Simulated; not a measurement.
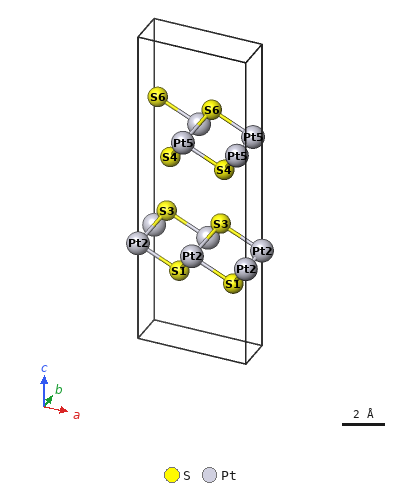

**Figure 1.** The starting structure (ball-and-stick view of the 2 × 1 repeat of the cell, with the vacuum cut short, seen slightly off an axis; atoms are numbered from 1 in the order of the input). An atom can appear more than once, as a periodic image. Near neighbours in the periodic cell (some may lie outside the picture): S has 3 Pt at 2.39 Å; Pt has 6 S at 2.39 Å.

# Geometry relaxation, with input and output: PtS2 (part 1 of 2)

- system: PtS2 (slab, 6 atoms in the cell)
- method: DFT PBE+D3(BJ), scalar-relativistic, plane waves, PAW, no spin polarisation

The structure derives from an entry of the Crystallography Open Database. The input holds or restrains some coordinates. Forces given for the steps count only the free coordinates. Figures and captions count atoms from 1; the log counts them from 0 in places.

Input file:
```yaml
crystal:
  lattice:
    - [3.5414384854, 0.0, 0.0]
    - [-1.7707192427, 3.0669756943, 0.0]
    - [0.0, 0.0, 22.4671585948]
  atoms:
    - { symbol: S, position: [0.6666666667, 0.3333333333, 0.2002923503] }
    - { symbol: Pt, position: [0.0, 0.0, 0.2556506251] }
    - { symbol: S, position: [0.3333333333, 0.6666666667, 0.3106172705] }
    - { symbol: S, position: [0.5, 1.3333333333, 0.448497001] }
    - { symbol: Pt, position: [-0.1666666667, 1.0, 0.503467387] }
    - { symbol: S, position: [0.1666666667, 1.6666666667, 0.5588251419] }
basis:
  ecutwfc: 420
kpoints:
  mp_grid: { grid: [9, 9, 1] }
hamiltonian:
  xc: pbe
  dispersion: d3bj
scf:
  occupations: { method: gaussian, width: 0.05 }
output:
  forces: true
  eigenvalues: true
  write_density: true
  write_potential: true
  elf: true
  volumetric_format: npy
relax:
  adjacent_minimum: "off"
  f_tol: 0.003
  max_steps: 20
  constraints: [{ site: 0 }, { sites: [1, 2, 3, 4, 5], fix: xy }]
efield:
  axis: 3
  dipole_correction: true
  ramp_width: 0.04
```

Hardware: 1 thread of Arm Neoverse V1, 24 GiB of memory available, shared host.

Command:
```bash
dft run input.yaml --threads 1 --pin off --max-ram 3072MiB --backend cpu --events-out ev --progress --plain --runs-dir out
```

Output:
```
Engine: dft, aarch64-unknown-linux-gnu
Pseudopotentials: kind: paw
Pseudopotential: S, paw, valence charge 6, recommended cutoff 420 eV (normal), S.paw
Pseudopotential: Pt, paw, valence charge 18, recommended cutoff 420 eV (normal), Pt.paw
Functional definition: PBE
  parameter kappa = 0.804
  parameter beta = 0.06672455060314922
  exchange = pbe_x(kappa = kappa, mu = beta*pi^2/3)
  correlation = pbe_c(beta = beta)
Crystal: 6 atoms, lattice volume = 244.027 Å³
Basis set: ecut = 420 eV, 4713 PW (Γ), exchange–correlation on 48×48×320 points (8 copies of the dense FFT grid, shifted against one another)
Bands: 36, of which v1, the nominal top of the filled ones, is band 30 counted from 1 (29 counted from 0)
Symmetry: 1 space group operations
k-points: 41 of 81 (time reversal used)
Non-local potential: S, projectors of the file, l = 0: 2, l = 1: 2, l = 2: 2
Non-local potential: Pt, projectors of the file, l = 0: 3, l = 1: 2, l = 2: 2, l = 3: 1
PAW form: soft (Blöchl's): semilocal exchange-correlation on the pseudo side does not see the compensation charge
PAW one-centre angular grid: S, 110 points (default); XC on 64 Gauss nodes
PAW one-centre angular grid: Pt, 590 points (default); XC on 64 Gauss nodes
Initial density: superposition of atomic densities (neutral atoms: chi_scale 0, normalization atom), corrected by the library's trained network
Initial wavefunctions: pseudopotential atomic-orbital guess
Functional: x = pbe(κ = 0.804, μ = 0.2195149727645171), c = pbe(β = 0.06672455060314922)
SCF iter   1: F=—  HF=-28658.418123 eV  |F-HF|=—  |Δ(HF+E_count)|=         —  Δρ=1.86e-3  dr2=1.76e-2  ethr=1.77e-3  p=0.000 e·Å  D=6.06e-6 V/Å  ΔV_dip=-0.00 eV  dr2_dipole=1.04e-7  V_vac-E_F(+/−)=5.41/5.41 eV  ⟨swp⟩=9.7  Hψ=7494  notcnv=0
efield: sawtooth ramp at fractional position 0.8596 (placed from the atoms, in the widest stretch of the axis that holds none; the zero of the levels goes with the place), width 0.0400; the density the first Hamiltonian is built on has a dipole p = 0.000 e·Å; the dipole correction subtracts the counter field D = 6.06e-6 V/Å, which shifts the + side's vacuum level by -0.00 eV against the − side's; the planar-averaged density in the ramp window peaks in size at 1.6e-5 e/Å³
preconditioner: auto → Resta (q_TF=auto, 2.159 Å⁻¹)  ε∞=4.5  [insulator: Δε(μ)=1.259 eV  Ē_g=8.477 eV  σ=0.050 eV  W_gap=1.00  n_scr=44 (ndim 8)  ℏωp=15.8 eV  f_vac=0.508  D(μ)=0.00/eV (n_scr^D=0)  ε∞_Penn≈4.5  vacuum switching on, ρ_ref=5.2e-3 e/Å³]
SCF iter   2: F=—  HF=-28658.419110 eV  |F-HF|=—  |Δ(HF+E_count)|=   9.87e-4  Δρ=1.19e-3  dr2=7.38e-3  ethr=2.93e-5  p=0.000 e·Å  D=4.97e-5 V/Å  ΔV_dip=-0.00 eV  dr2_dipole=3.15e-7  V_vac-E_F(+/−)=5.41/5.41 eV  ⟨swp⟩=2.8  Hψ=3030  notcnv=0  defer=43
SCF iter   3: F=—  HF=-28658.418916 eV  |F-HF|=—  |Δ(HF+E_count)|=   1.94e-4  Δρ=6.54e-4  dr2=2.46e-3  ethr=1.23e-5  p=-0.000 e·Å  D=-1.66e-5 V/Å  ΔV_dip=0.00 eV  dr2_dipole=7.91e-8  V_vac-E_F(+/−)=5.36/5.36 eV  ⟨swp⟩=2.2  Hψ=1692  notcnv=0  defer=43
SCF iter   4: F=—  HF=-28658.418950 eV  |F-HF|=—  |Δ(HF+E_count)|=   3.34e-5  Δρ=1.97e-4  dr2=2.03e-4  ethr=4.10e-6  p=0.000 e·Å  D=8.98e-6 V/Å  ΔV_dip=-0.00 eV  dr2_dipole=1.45e-8  V_vac-E_F(+/−)=5.33/5.33 eV  ⟨swp⟩=2.2  Hψ=1940  notcnv=0  defer=43
SCF iter   5: F=—  HF=-28658.418975 eV  |F-HF|=—  |Δ(HF+E_count)|=   2.53e-5  Δρ=8.47e-5  dr2=2.60e-5  ethr=3.38e-7  p=-0.000 e·Å  D=-1.72e-5 V/Å  ΔV_dip=0.00 eV  dr2_dipole=4.63e-8  V_vac-E_F(+/−)=5.32/5.32 eV  ⟨swp⟩=2.2  Hψ=2053  notcnv=0  defer=43
SCF iter   6: F=—  HF=-28658.418981 eV  |F-HF|=—  |Δ(HF+E_count)|=   5.92e-6  Δρ=3.69e-5  dr2=9.96e-6  ethr=4.33e-8  p=0.000 e·Å  D=3.08e-5 V/Å  ΔV_dip=-0.00 eV  dr2_dipole=1.72e-7  V_vac-E_F(+/−)=5.32/5.32 eV  ⟨swp⟩=2.0  Hψ=2256  notcnv=0  defer=43
SCF iter   7: F=—  HF=-28658.418980 eV  |F-HF|=—  |Δ(HF+E_count)|=   8.87e-7  Δρ=1.38e-5  dr2=8.96e-7  ethr=1.66e-8  p=-0.000 e·Å  D=-2.15e-5 V/Å  ΔV_dip=0.00 eV  dr2_dipole=8.32e-8  V_vac-E_F(+/−)=5.32/5.31 eV  ⟨swp⟩=2.0  Hψ=1891  notcnv=0  defer=43
SCF iter   8: F=—  HF=-28658.418981 eV  |F-HF|=—  |Δ(HF+E_count)|=   4.45e-7  Δρ=1.18e-5  dr2=1.78e-6  ethr=3.75e-10  p=0.000 e·Å  D=6.41e-5 V/Å  ΔV_dip=-0.00 eV  dr2_dipole=7.48e-7  V_vac-E_F(+/−)=5.31/5.31 eV  ⟨swp⟩=17.7  Hψ=13267  notcnv=0
iter 9 did not close the SCF: its close was put off until two iterations running show no level that it waits for move by more than its bar (scf_convergence_deferred on its scf_iter line)
SCF iter   9: F=-28658.418980 eV  HF=-28658.418980 eV  |F-HF|=4.83e-9  |Δ(HF+E_count)|=   1.43e-7  Δρ=1.69e-6  dr2=9.94e-9  ethr=3.75e-10  p=-0.000 e·Å  D=-7.09e-7 V/Å  ΔV_dip=0.00 eV  dr2_dipole=4.34e-11  V_vac-E_F(+/−)=5.31/5.31 eV  ⟨swp⟩=10.1  Hψ=11636  notcnv=0
SCF iter  10: F=-28658.418980 eV  HF=-28658.418980 eV  |F-HF|=3.35e-10  |Δ(HF+E_count)|=   8.09e-9  Δρ=4.52e-7  dr2=6.33e-10  ethr=1.66e-11  p=-0.000 e·Å  D=-1.78e-7 V/Å  ΔV_dip=0.00 eV  dr2_dipole=1.90e-14  V_vac-E_F(+/−)=5.31/5.31 eV  ⟨swp⟩=7.6  Hψ=10293  notcnv=0
SCF 1 converged in 10 iterations: F = -28658.418980 eV  dr2 = 6.33e-10
  greatest PAW one-centre occupation: 1.000 electrons in one spin orbital (limit 2), on the Pt atom at site 1 (counted from 0), in its partial waves of l = 0
relax step   1: F+E_penalty+E_count = -28658.41898039 eV  Δ(F+E_penalty+E_count) = +0.000e0 eV  max|allowed force component| = 6.637e-2 eV/Å  Δτ_max = 0.0000 Å  (10 SCF iters, dr2 threshold 2.25e-7 eV, accepted)
Initial density: handed on by an earlier stage of this run
Initial wavefunctions: those handed on with the density
iter 1 solved again at ethr=4.03e-4 eV; its pass at ethr=3.10e-3 eV (dr2=2.42e-1 eV) is discarded
SCF iter   1: F=—  HF=-28658.441960 eV  |F-HF|=—  |Δ(HF+E_count)|=         —  Δρ=2.04e-2  dr2=2.36e-1  ethr=4.03e-4  p=-0.000 e·Å  D=-2.35e-7 V/Å  ΔV_dip=0.00 eV  dr2_dipole=4.39e-4  V_vac-E_F(+/−)=5.26/5.26 eV  ⟨swp⟩=1.8  Hψ=6551  notcnv=0  defer=82
efield: sawtooth ramp at fractional position 0.8596 (handed on by an earlier solve), width 0.0400; the density the first Hamiltonian is built on has a dipole p = -0.000 e·Å; the dipole correction subtracts the counter field D = -2.35e-7 V/Å, which shifts the + side's vacuum level by +0.00 eV against the − side's; the planar-averaged density in the ramp window peaks in size at 3.1e-6 e/Å³
preconditioner: auto → Resta (q_TF=auto, 2.159 Å⁻¹)  ε∞=4.5  [insulator: Δε(μ)=1.134 eV  Ē_g=8.462 eV  σ=0.050 eV  W_gap=1.00  n_scr=44 (ndim 8)  ℏωp=15.8 eV  f_vac=0.515  D(μ)=0.00/eV (n_scr^D=0)  ε∞_Penn≈4.5  vacuum switching on, ρ_ref=5.2e-3 e/Å³]
SCF iter   2: F=—  HF=-28658.431980 eV  |F-HF|=—  |Δ(HF+E_count)|=   9.98e-3  Δρ=1.06e-2  dr2=6.59e-2  ethr=3.93e-4  p=-0.004 e·Å  D=-3.00e-3 V/Å  ΔV_dip=0.07 eV  dr2_dipole=7.88e-4  V_vac-E_F(+/−)=5.35/5.28 eV  ⟨swp⟩=2.2  Hψ=2062  notcnv=0  defer=82
SCF iter   3: F=—  HF=-28658.441633 eV  |F-HF|=—  |Δ(HF+E_count)|=   9.65e-3  Δρ=3.16e-3  dr2=7.41e-2  ethr=1.10e-4  p=0.008 e·Å  D=5.66e-3 V/Å  ΔV_dip=-0.13 eV  dr2_dipole=5.11e-3  V_vac-E_F(+/−)=5.15/5.27 eV  ⟨swp⟩=2.0  Hψ=2307  notcnv=0  defer=82
SCF iter   4: F=—  HF=-28658.434620 eV  |F-HF|=—  |Δ(HF+E_count)|=   7.01e-3  Δρ=7.39e-4  dr2=2.44e-3  ethr=1.10e-4  p=-0.001 e·Å  D=-6.12e-4 V/Å  ΔV_dip=0.01 eV  dr2_dipole=2.13e-4  V_vac-E_F(+/−)=5.29/5.28 eV  ⟨swp⟩=2.0  Hψ=1803  notcnv=0  defer=82
SCF iter   5: F=—  HF=-28658.434519 eV  |F-HF|=—  |Δ(HF+E_count)|=   1.00e-4  Δρ=3.15e-4  dr2=2.98e-4  ethr=4.07e-6  p=0.001 e·Å  D=7.03e-4 V/Å  ΔV_dip=-0.02 eV  dr2_dipole=2.25e-5  V_vac-E_F(+/−)=5.27/5.29 eV  ⟨swp⟩=2.0  Hψ=2159  notcnv=0  defer=82
SCF iter   6: F=—  HF=-28658.434508 eV  |F-HF|=—  |Δ(HF+E_count)|=   1.09e-5  Δρ=9.79e-5  dr2=6.91e-5  ethr=4.97e-7  p=0.000 e·Å  D=3.58e-5 V/Å  ΔV_dip=-0.00 eV  dr2_dipole=9.27e-6  V_vac-E_F(+/−)=5.27/5.28 eV  ⟨swp⟩=2.0  Hψ=2167  notcnv=0  defer=82
SCF iter   7: F=—  HF=-28658.434574 eV  |F-HF|=—  |Δ(HF+E_count)|=   6.53e-5  Δρ=5.00e-5  dr2=8.28e-6  ethr=1.15e-7  p=0.000 e·Å  D=3.31e-4 V/Å  ΔV_dip=-0.01 eV  dr2_dipole=2.52e-6  V_vac-E_F(+/−)=5.27/5.28 eV  ⟨swp⟩=2.0  Hψ=1832  notcnv=0  defer=82
SCF iter   8: F=—  HF=-28658.434577 eV  |F-HF|=—  |Δ(HF+E_count)|=   3.00e-6  Δρ=1.59e-5  dr2=8.04e-7  ethr=1.38e-8  p=0.000 e·Å  D=1.81e-4 V/Å  ΔV_dip=-0.00 eV  dr2_dipole=5.93e-8  V_vac-E_F(+/−)=5.27/5.28 eV  ⟨swp⟩=2.0  Hψ=2087  notcnv=0  defer=82
SCF iter   9: F=—  HF=-28658.434577 eV  |F-HF|=—  |Δ(HF+E_count)|=   5.39e-7  Δρ=8.34e-6  dr2=2.98e-7  ethr=4.59e-10  p=0.000 e·Å  D=1.39e-4 V/Å  ΔV_dip=-0.00 eV  dr2_dipole=3.31e-9  V_vac-E_F(+/−)=5.28/5.28 eV  ⟨swp⟩=18.0  Hψ=13463  notcnv=0
SCF iter  10: F=-28658.434577 eV  HF=-28658.434577 eV  |F-HF|=7.28e-9  |Δ(HF+E_count)|=   1.00e-9  Δρ=2.44e-6  dr2=1.63e-8  ethr=4.59e-10  p=0.000 e·Å  D=1.28e-4 V/Å  ΔV_dip=-0.00 eV  dr2_dipole=1.08e-10  V_vac-E_F(+/−)=5.28/5.28 eV  ⟨swp⟩=10.2  Hψ=10952  notcnv=0
SCF 2 converged in 10 iterations: F = -28658.434577 eV  dr2 = 1.63e-8
  greatest PAW one-centre occupation: 1.000 electrons in one spin orbital (limit 2), on the Pt atom at site 4 (counted from 0), in its partial waves of l = 0
relax step   2: F+E_penalty+E_count = -28658.43457719 eV  Δ(F+E_penalty+E_count) = -1.560e-2 eV  max|allowed force component| = 8.359e-2 eV/Å  Δτ_max = 0.1919 Å  (10 SCF iters, dr2 threshold 2.75e-7 eV, accepted)
iter 1 solved again at ethr=4.26e-4 eV; its pass at ethr=3.10e-3 eV (dr2=2.55e-1 eV) is discarded
SCF iter   1: F=—  HF=-28658.448267 eV  |F-HF|=—  |Δ(HF+E_count)|=         —  Δρ=2.09e-2  dr2=2.49e-1  ethr=4.26e-4  p=0.000 e·Å  D=1.27e-4 V/Å  ΔV_dip=-0.00 eV  dr2_dipole=5.84e-4  V_vac-E_F(+/−)=5.19/5.20 eV  ⟨swp⟩=1.8  Hψ=6444  notcnv=0  defer=82
efield: sawtooth ramp at fractional position 0.8596 (handed on by an earlier solve), width 0.0400; the density the first Hamiltonian is built on has a dipole p = 0.000 e·Å; the dipole correction subtracts the counter field D = 1.27e-4 V/Å, which shifts the + side's vacuum level by -0.00 eV against the − side's; the planar-averaged density in the ramp window peaks in size at 1.3e-6 e/Å³
preconditioner: auto → Resta (q_TF=auto, 2.159 Å⁻¹)  ε∞=4.4  [insulator: Δε(μ)=0.994 eV  Ē_g=8.495 eV  σ=0.050 eV  W_gap=1.00  n_scr=44 (ndim 8)  ℏωp=15.8 eV  f_vac=0.524  D(μ)=0.00/eV (n_scr^D=0)  ε∞_Penn≈4.4  vacuum switching on, ρ_ref=5.2e-3 e/Å³]
SCF iter   2: F=—  HF=-28658.438456 eV  |F-HF|=—  |Δ(HF+E_count)|=   9.81e-3  Δρ=1.09e-2  dr2=6.99e-2  ethr=4.15e-4  p=-0.004 e·Å  D=-3.33e-3 V/Å  ΔV_dip=0.07 eV  dr2_dipole=1.03e-3  V_vac-E_F(+/−)=5.30/5.22 eV  ⟨swp⟩=2.3  Hψ=2156  notcnv=0  defer=82
SCF iter   3: F=—  HF=-28658.446799 eV  |F-HF|=—  |Δ(HF+E_count)|=   8.34e-3  Δρ=3.37e-3  dr2=6.55e-2  ethr=1.16e-4  p=0.007 e·Å  D=5.48e-3 V/Å  ΔV_dip=-0.12 eV  dr2_dipole=5.51e-3  V_vac-E_F(+/−)=5.10/5.22 eV  ⟨swp⟩=2.0  Hψ=2212  notcnv=0  defer=82
SCF iter   4: F=—  HF=-28658.441123 eV  |F-HF|=—  |Δ(HF+E_count)|=   5.68e-3  Δρ=8.11e-4  dr2=3.29e-3  ethr=1.09e-4  p=-0.002 e·Å  D=-1.23e-3 V/Å  ΔV_dip=0.03 eV  dr2_dipole=4.85e-4  V_vac-E_F(+/−)=5.24/5.21 eV  ⟨swp⟩=2.1  Hψ=1812  notcnv=0  defer=82
SCF iter   5: F=—  HF=-28658.440900 eV  |F-HF|=—  |Δ(HF+E_count)|=   2.23e-4  Δρ=3.08e-4  dr2=3.23e-4  ethr=5.48e-6  p=0.001 e·Å  D=7.26e-4 V/Å  ΔV_dip=-0.02 eV  dr2_dipole=4.72e-5  V_vac-E_F(+/−)=5.21/5.23 eV  ⟨swp⟩=2.1  Hψ=2183  notcnv=0  defer=82
SCF iter   6: F=—  HF=-28658.440997 eV  |F-HF|=—  |Δ(HF+E_count)|=   9.77e-5  Δρ=1.39e-4  dr2=1.63e-4  ethr=5.39e-7  p=-0.000 e·Å  D=-2.13e-4 V/Å  ΔV_dip=0.00 eV  dr2_dipole=2.97e-5  V_vac-E_F(+/−)=5.22/5.21 eV  ⟨swp⟩=2.4  Hψ=2124  notcnv=0  defer=82
SCF iter   7: F=—  HF=-28658.440985 eV  |F-HF|=—  |Δ(HF+E_count)|=   1.25e-5  Δρ=5.92e-5  dr2=6.20e-6  ethr=2.72e-7  p=0.000 e·Å  D=1.92e-4 V/Å  ΔV_dip=-0.00 eV  dr2_dipole=1.33e-7  V_vac-E_F(+/−)=5.22/5.22 eV  ⟨swp⟩=1.9  Hψ=1596  notcnv=0  defer=82
SCF iter   8: F=—  HF=-28658.440990 eV  |F-HF|=—  |Δ(HF+E_count)|=   5.47e-6  Δρ=1.99e-5  dr2=1.45e-6  ethr=1.03e-8  p=0.000 e·Å  D=1.15e-4 V/Å  ΔV_dip=-0.00 eV  dr2_dipole=4.65e-8  V_vac-E_F(+/−)=5.22/5.22 eV  ⟨swp⟩=2.2  Hψ=2421  notcnv=0  defer=82
SCF iter   9: F=-28658.440990 eV  HF=-28658.440991 eV  |F-HF|=2.28e-7  |Δ(HF+E_count)|=   6.94e-8  Δρ=8.91e-6  dr2=3.35e-7  ethr=7.28e-10  p=0.000 e·Å  D=8.87e-5 V/Å  ΔV_dip=-0.00 eV  dr2_dipole=8.54e-9  V_vac-E_F(+/−)=5.22/5.22 eV  ⟨swp⟩=18.0  Hψ=13543  notcnv=0
SCF 3 converged in 9 iterations: F = -28658.440990 eV  dr2 = 3.35e-7
relax step   3: F+E_penalty+E_count = -28658.44099032 eV  Δ(F+E_penalty+E_count) = -6.413e-3 eV  max|allowed force component| = 7.295e-2 eV/Å  Δτ_max = 0.1950 Å  (9 SCF iters, dr2 threshold 4.37e-7 eV, accepted)
SCF iter   1: F=—  HF=-28658.441429 eV  |F-HF|=—  |Δ(HF+E_count)|=         —  Δρ=4.89e-4  dr2=1.79e-4  ethr=3.71e-6  p=0.000 e·Å  D=8.87e-5 V/Å  ΔV_dip=-0.00 eV  dr2_dipole=3.66e-6  V_vac-E_F(+/−)=5.22/5.22 eV  ⟨swp⟩=2.1  Hψ=3126  notcnv=0  defer=73
efield: sawtooth ramp at fractional position 0.8596 (handed on by an earlier solve), width 0.0400; the density the first Hamiltonian is built on has a dipole p = 0.000 e·Å; the dipole correction subtracts the counter field D = 8.87e-5 V/Å, which shifts the + side's vacuum level by -0.00 eV against the − side's; the planar-averaged density in the ramp window peaks in size at 1.3e-6 e/Å³
preconditioner: auto → Resta (q_TF=auto, 2.159 Å⁻¹)  ε∞=4.4  [insulator: Δε(μ)=0.998 eV  Ē_g=8.502 eV  σ=0.050 eV  W_gap=1.00  n_scr=44 (ndim 8)  ℏωp=15.8 eV  f_vac=0.523  D(μ)=0.00/eV (n_scr^D=0)  ε∞_Penn≈4.4  vacuum switching on, ρ_ref=5.2e-3 e/Å³]
SCF iter   2: F=—  HF=-28658.441414 eV  |F-HF|=—  |Δ(HF+E_count)|=   1.54e-5  Δρ=2.64e-4  dr2=5.74e-5  ethr=2.98e-7  p=-0.000 e·Å  D=-1.66e-4 V/Å  ΔV_dip=0.00 eV  dr2_dipole=4.21e-6  V_vac-E_F(+/−)=5.22/5.22 eV  ⟨swp⟩=2.0  Hψ=2416  notcnv=0  defer=73
SCF iter   3: F=—  HF=-28658.441413 eV  |F-HF|=—  |Δ(HF+E_count)|=   6.45e-7  Δρ=1.03e-4  dr2=3.35e-5  ethr=9.56e-8  p=0.000 e·Å  D=2.06e-4 V/Å  ΔV_dip=-0.00 eV  dr2_dipole=9.57e-6  V_vac-E_F(+/−)=5.22/5.22 eV  ⟨swp⟩=2.5  Hψ=2172  notcnv=0  defer=73
SCF iter   4: F=—  HF=-28658.441411 eV  |F-HF|=—  |Δ(HF+E_count)|=   1.83e-6  Δρ=3.27e-5  dr2=6.74e-6  ethr=5.58e-8  p=-0.000 e·Å  D=-1.02e-4 V/Å  ΔV_dip=0.00 eV  dr2_dipole=1.90e-6  V_vac-E_F(+/−)=5.22/5.22 eV  ⟨swp⟩=2.1  Hψ=1744  notcnv=0  defer=73
SCF iter   5: F=-28658.441410 eV  HF=-28658.441410 eV  |F-HF|=3.88e-8  |Δ(HF+E_count)|=   7.87e-7  Δρ=9.51e-6  dr2=2.31e-7  ethr=6.76e-9  p=-0.000 e·Å  D=-3.00e-6 V/Å  ΔV_dip=0.00 eV  dr2_dipole=8.19e-10  V_vac-E_F(+/−)=5.22/5.22 eV  ⟨swp⟩=16.8  Hψ=13650  notcnv=0
SCF 4 converged in 5 iterations: F = -28658.441410 eV  dr2 = 2.31e-7
relax step   4: F+E_penalty+E_count = -28658.44141025 eV  Δ(F+E_penalty+E_count) = -4.199e-4 eV  max|allowed force component| = 1.020e-2 eV/Å  Δτ_max = 0.0087 Å  (5 SCF iters, dr2 threshold 4.05e-6 eV, accepted)
iter 1 solved again at ethr=3.92e-10 eV; its pass at ethr=3.10e-3 eV (dr2=2.35e-7 eV) is discarded
```

The PBE+D3(BJ) relaxation behind this (6 atoms in its input) took 4 min of wall time on one thread of Arm Neoverse V1. The machine was shared, so the time is rough. The program was a development build.
